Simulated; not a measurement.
## Run report: K$_{2}$RbScCl$_{6}$, single-point calculation

System: K$_{2}$RbScCl$_{6}$ (Fm-3m, 10 atoms in the cell).
Method: DFT r2SCAN, scalar-relativistic, plane waves, PAW, no spin polarisation.

The structure derives from a Materials Project entry.

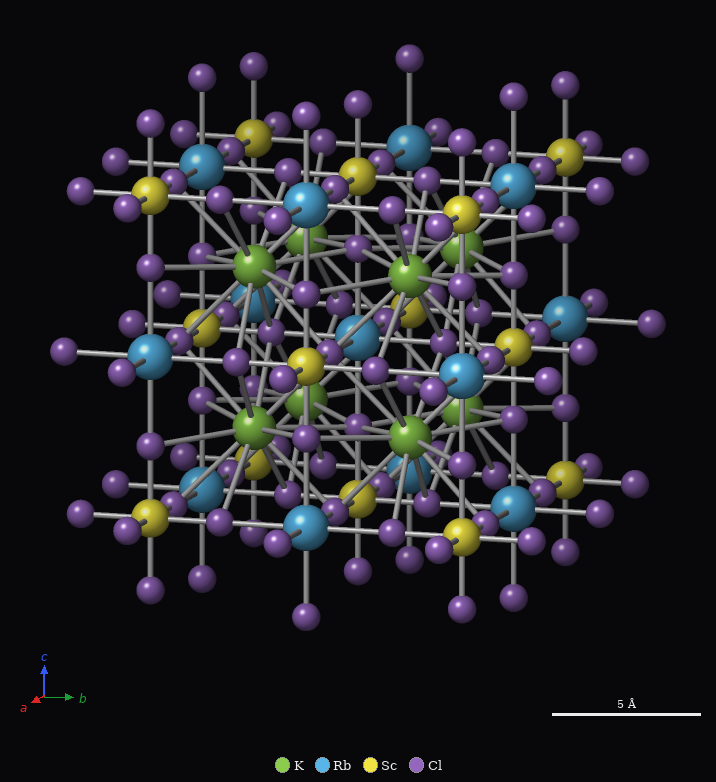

Fig. 1: The input geometry (ball-and-stick view of the cell 4 times as large as that of the calculation, set on its symmetry axes, seen slightly off an axis; bonded neighbours outside the cell are drawn too).

Input file
```yaml
crystal:
  lattice:
    - [0.0, 5.58116, 5.58116]
    - [5.58116, 0.0, 5.58116]
    - [5.58116, 5.58116, 0.0]
  atoms:
    - { symbol: K, position: [0.75, 0.75, 0.75] }
    - { symbol: K, position: [0.25, 0.25, 0.25] }
    - { symbol: Rb, position: [0.5, 0.5, 0.5] }
    - { symbol: Sc, position: [0.0, 0.0, 0.0] }
    - { symbol: Cl, position: [0.776625, 0.223375, 0.223375] }
    - { symbol: Cl, position: [0.223375, 0.223375, 0.776625] }
    - { symbol: Cl, position: [0.223375, 0.776625, 0.776625] }
    - { symbol: Cl, position: [0.223375, 0.776625, 0.223375] }
    - { symbol: Cl, position: [0.776625, 0.223375, 0.776625] }
    - { symbol: Cl, position: [0.776625, 0.776625, 0.223375] }
basis:
  ecutwfc: 500
  fft_grid_basis: typed
kpoints:
  mp_grid: { grid: [4, 4, 4] }
hamiltonian:
  xc: r2scan
  pseudopotentials: { kind: paw }
scf:
  occupations: { method: gaussian, width: 0.05 }
output:
  forces: true
  stress: true
  eigenvalues: true
  bader: true
  write_density: true
  volumetric_format: npy
  elf: true
```

Hardware: 2 threads of Arm Neoverse N1, 98 GiB of memory available, shared host.

Run as:
```bash
dft run input.yaml --threads 2 --pin off --max-ram 4096MiB --backend cpu --events-out ev --progress --plain --runs-dir out
```

What the program printed
```
Engine: dft, aarch64-unknown-linux-gnu
Pseudopotentials: kind: paw
Pseudopotential: K, paw, valence charge 9, recommended cutoff 500 eV (meta_gga), K.paw
Pseudopotential: Rb, paw, valence charge 9, recommended cutoff 500 eV (meta_gga), Rb.paw
Pseudopotential: Sc, paw, valence charge 11, recommended cutoff 500 eV (meta_gga), Sc.paw
Pseudopotential: Cl, paw, valence charge 7, recommended cutoff 500 eV (meta_gga), Cl.paw
Functional definition: r2SCAN
  parameter k0 = 0.174
  parameter k1 = 0.065
  parameter a1 = 4.9479
  exchange = r2scan_x(k0 = k0, k1 = k1, a1 = a1)
  correlation = r2scan_c
Crystal: 10 atoms, lattice volume = 347.699 Å³
Basis set: ecut = 500 eV, 8801 PW (Γ), exchange–correlation on 240×240×240 points (64 copies of the dense FFT grid, shifted against one another)
Bands: 50, of which v1, the nominal top of the filled ones, is band 40 counted from 1 (39 counted from 0)
Symmetry: 48 space group operations
Space group: Fm-3m (ITA 225), of the structure as read, at distance tolerance 7.0e-5 Å
k-points: 8 of 64
Non-local potential: K, projectors of the file, l = 0: 3, l = 1: 2, l = 2: 2
Non-local potential: Rb, projectors of the file, l = 0: 3, l = 1: 2, l = 2: 2
Non-local potential: Sc, projectors of the file, l = 0: 3, l = 1: 2, l = 2: 3, l = 3: 1
Non-local potential: Cl, projectors of the file, l = 0: 2, l = 1: 2, l = 2: 2
PAW form: soft (Blöchl's): semilocal exchange-correlation on the pseudo side does not see the compensation charge
PAW frozen core: K, regenerated for the run's functional (the file was generated under x = pbe(κ = 0.804, μ = 0.2195149727645171), c = pbe(β = 0.06672455060314922))
PAW frozen core: Rb, regenerated for the run's functional (the file was generated under x = pbe(κ = 0.804, μ = 0.2195149727645171), c = pbe(β = 0.06672455060314922))
PAW frozen core: Sc, regenerated for the run's functional (the file was generated under x = pbe(κ = 0.804, μ = 0.2195149727645171), c = pbe(β = 0.06672455060314922))
PAW frozen core: Cl, regenerated for the run's functional (the file was generated under x = pbe(κ = 0.804, μ = 0.2195149727645171), c = pbe(β = 0.06672455060314922))
PAW one-centre angular grid: K, 302 points (default); XC on 160 Gauss nodes
PAW one-centre angular grid: Rb, 302 points (default); XC on 160 Gauss nodes
PAW one-centre angular grid: Sc, 590 points (default); XC on 160 Gauss nodes
PAW one-centre angular grid: Cl, 302 points (default); XC on 160 Gauss nodes
Initial density: superposition of atomic densities (neutral atoms: chi_scale 0, normalization atom), corrected by the library's trained network
Initial wavefunctions: pseudopotential atomic-orbital guess
Functional: x = r2scan, c = r2scan; τ floored in thin density (d = 2e-4 eV/Å³)
SCF iter   1: F=—  HF=-15027.337953 eV  |F-HF|=—  |Δ(HF+E_count)|=         —  Δρ=4.95e-3  dr2=9.63e-2  dr2_τ=2.10e-2  ethr=1.77e-3  ⟨swp⟩=9.4  Hψ=1876  notcnv=0  defer=1
preconditioner: auto → Resta (q_TF=auto, 2.136 Å⁻¹)  ε∞=2.7  [insulator: Δε(μ)=4.844 eV  Ē_g=12.521 eV  σ=0.050 eV  W_gap=1.00  n_scr=58 (ndim 8)  ℏωp=16.2 eV  f_vac=0.166  D(μ)=0.00/eV (n_scr^D=0)  ε∞_Penn≈2.7]
SCF iter   2: F=—  HF=-15027.406779 eV  |F-HF|=—  |Δ(HF+E_count)|=   6.88e-2  Δρ=2.09e-3  dr2=7.56e-3  dr2_τ=1.18e-3  ethr=1.20e-4  ⟨swp⟩=3.0  Hψ=877  notcnv=0  defer=31
SCF iter   3: F=—  HF=-15027.406766 eV  |F-HF|=—  |Δ(HF+E_count)|=   1.31e-5  Δρ=8.19e-4  dr2=1.16e-3  dr2_τ=1.11e-4  ethr=9.45e-6  ⟨swp⟩=2.9  Hψ=724  notcnv=0  defer=31
SCF iter   4: F=—  HF=-15027.406973 eV  |F-HF|=—  |Δ(HF+E_count)|=   2.08e-4  Δρ=1.50e-4  dr2=5.65e-5  dr2_τ=9.56e-6  ethr=1.45e-6  ⟨swp⟩=2.1  Hψ=629  notcnv=0  defer=31
SCF iter   5: F=—  HF=-15027.407317 eV  |F-HF|=—  |Δ(HF+E_count)|=   3.43e-4  Δρ=2.20e-5  dr2=2.18e-6  dr2_τ=2.92e-7  ethr=7.06e-8  ⟨swp⟩=3.0  Hψ=702  notcnv=0  defer=31
SCF iter   6: F=—  HF=-15027.407318 eV  |F-HF|=—  |Δ(HF+E_count)|=   1.42e-6  Δρ=7.19e-6  dr2=1.83e-7  dr2_τ=2.13e-8  ethr=2.73e-9  ⟨swp⟩=2.0  Hψ=641  notcnv=0  defer=31
SCF iter   7: F=-15027.407318 eV  HF=-15027.407318 eV  |F-HF|=1.15e-8  |Δ(HF+E_count)|=   1.39e-7  Δρ=1.50e-6  dr2=9.59e-9  dr2_τ=9.06e-10  ethr=1.25e-10  ⟨swp⟩=12.1  Hψ=1933  notcnv=0
SCF 1 converged in 7 iterations: F = -15027.407318 eV  dr2 = 9.59e-9
  greatest PAW one-centre occupation: 0.998 electrons in one spin orbital (limit 2), on the Sc atom at site 3 (counted from 0), in its partial waves of l = 0
SCF converged after 7 iterations
Free energy (F): -15027.407318 eV
Harris-Foulkes:  -15027.407318 eV  (|F-HF|=1.15e-8)
Internal energy: -15027.407318 eV  (E = F + TS)
E sigma→0 (E₀):  -15027.407318 eV
Fermi energy:    2.504889 eV
--- Per-component energies (eV) ---
  E_band       = -811.097897
  E_kinetic    = 1926.563169
  E_local      = -5091.700185  (includes V_loc(G=0)·N_el)
  E_nonlocal   = 443.888729
  E_hartree    = 1741.461231
  E_xc         = -1120.369639
  E_vxc        = -1479.595695  (∫ρ·V_xc dr)
  E_paw        = -9171.803213  (= ΣΔE_a)
  E_vpaw       = -177.930252  (= ΣTr[D̂ρ^β])
  E_aug_tail   = 0.000221  (compensation charges beyond the density's cutoff)
  E_vtau       = 84.752907  (kinetic-family band-sum trace: ∫τ·v_τ [+ j·A + Jᵃ·Aᵃ] dr)
  E_ewald      = -3753.851400
  E_core_change = -1.596230  (= ΣΔE_core)
  E_smearing   = -0.000000  (= −TS)
  E_closure    = 0.000000  (closes the sum)
  Σ components = -15027.407318   (vs F -15027.407318, Δ=0.00e0)
--- Forces (eV/Å), atoms counted from 1 ---
  atom   1  K      0.00000000    -0.00000000    -0.00000000
  atom   2  K      0.00000000    -0.00000000    -0.00000000
  atom   3  Rb     0.00000000     0.00000000    -0.00000000
  atom   4  Sc     0.00000000    -0.00000000    -0.00000000
  atom   5  Cl    -0.04310152    -0.00000000    -0.00000000
  atom   6  Cl    -0.00000000    -0.00000000    -0.04310152
  atom   7  Cl     0.04310152     0.00000000     0.00000000
  atom   8  Cl     0.00000000    -0.04310152    -0.00000000
  atom   9  Cl     0.00000000     0.04310152     0.00000000
  atom  10  Cl     0.00000000     0.00000000     0.04310152
  max |Σ_I F_I| component: 1.39e-17 eV/Å
--- Stress (GPa, compression-positive) ---
       -0.613700      -0.000000      -0.000000
       -0.000000      -0.613700       0.000000
        0.000000       0.000000      -0.613700
  P = ⅓ Tr σ = -0.6137 GPa (-6.137 kbar)
--- Band table (eV; the first three rows and the last of 8) ---
  k-point 0: bands = ["-49.7809", "-29.5666", "-29.5663", "-27.3856", "-27.3856", "-27.3856", "-24.4403", "-13.2835", "-12.9249", "-12.9249", "-12.9249", "-12.8685", "-12.8685", "-12.2429", "-12.2429", "-12.2429", "-12.2391", "-12.2391", "-12.2391", "-8.0471", "-8.0471", "-8.0471", "-2.3642", "-1.4729", "-1.4729", "-1.4729", "-1.4119", "-1.4119", "-1.3213", "-1.3213", "-1.3213", "-0.3064", "-0.3064", "-0.3064", "-0.0827", "-0.0827", "-0.0827", "0.2317", "0.2317", "0.2317", "4.7868", "4.7868", "4.7868", "5.4391", "6.3085", "6.3085", "7.0782", "7.8342", "7.8342", "8.3498"]
  k-point 1: bands = ["-49.7809", "-29.5665", "-29.5664", "-27.3856", "-27.3856", "-27.3856", "-24.4403", "-13.2881", "-12.9268", "-12.9204", "-12.9204", "-12.8762", "-12.8762", "-12.2408", "-12.2408", "-12.2378", "-12.2378", "-12.2363", "-12.2354", "-8.0581", "-8.0464", "-8.0464", "-2.2109", "-1.4363", "-1.4125", "-1.4119", "-1.4119", "-1.3705", "-1.3705", "-1.2898", "-1.2898", "-0.4042", "-0.4042", "-0.3115", "-0.2647", "-0.1414", "-0.1414", "0.1540", "0.1540", "0.1813", "4.8261", "4.8596", "4.8596", "5.8643", "6.3766", "6.3766", "7.2421", "8.0531", "8.0531", "8.1568"]
  k-point 2: bands = ["-49.7809", "-29.5665", "-29.5664", "-27.3856", "-27.3856", "-27.3856", "-24.4403", "-13.2928", "-12.9285", "-12.9135", "-12.9135", "-12.8862", "-12.8862", "-12.2384", "-12.2384", "-12.2368", "-12.2368", "-12.2318", "-12.2298", "-8.0691", "-8.0457", "-8.0457", "-1.9923", "-1.5679", "-1.3626", "-1.3563", "-1.3563", "-1.3277", "-1.3277", "-1.2261", "-1.2261", "-0.5710", "-0.5415", "-0.5415", "-0.2111", "-0.1763", "-0.1763", "0.0664", "0.0664", "0.1190", "4.8587", "4.9301", "4.9301", "6.4477", "6.4477", "6.7697", "6.8449", "8.1445", "8.4526", "8.4526"]
  k-point 7: bands = ["-49.7809", "-29.5664", "-29.5664", "-27.3856", "-27.3856", "-27.3856", "-24.4403", "-13.2712", "-12.9340", "-12.9340", "-12.9238", "-12.8960", "-12.8753", "-12.2383", "-12.2382", "-12.2346", "-12.2346", "-12.2295", "-12.2260", "-8.0535", "-8.0441", "-8.0441", "-2.1165", "-1.6020", "-1.3826", "-1.3826", "-1.3740", "-1.2970", "-1.2195", "-1.2195", "-1.1805", "-0.4389", "-0.4389", "-0.4015", "-0.2985", "-0.2675", "-0.2675", "-0.1091", "0.0892", "0.0892", "4.9032", "4.9032", "5.0176", "6.1062", "6.3982", "7.3026", "7.3026", "7.8484", "7.9148", "8.6491"]
--- Bader charges: 10 sites ---
  site symbol  charge [e]  shift [e]
     0      K      0.9374     0.0000
     1      K      0.9374     0.0000
     2     Rb      0.8520     0.0000
     3     Sc      2.0346     0.0005
     4     Cl     -0.7936     0.0001
     5     Cl     -0.7936     0.0001
     6     Cl     -0.7936     0.0001
     7     Cl     -0.7936     0.0001
     8     Cl     -0.7936     0.0001
     9     Cl     -0.7936     0.0001
  estimated error of the sums over rays = 4.8e-4 e
```

Results in brief

```json
{"quantity": "outcome", "value": "converged"}
{"quantity": "space group (tolerance 0.01 Å)", "value": "Fm-3m (225)"}
{"quantity": "electrons treated", "value": "80"}
{"quantity": "free energy", "value": "−15027.4073 eV"}
{"quantity": "Fermi energy", "value": "2.505 eV"}
{"quantity": "gap on the k-point mesh", "value": "4.55 eV"}
{"quantity": "pressure", "value": "−0.61 GPa"}
{"quantity": "largest force (length of the vector)", "value": "0.043 eV/Å"}
{"quantity": "wall time", "value": "59 s (CPU time 1.9 min)"}
{"quantity": "peak memory", "value": "1.6 GiB"}
```
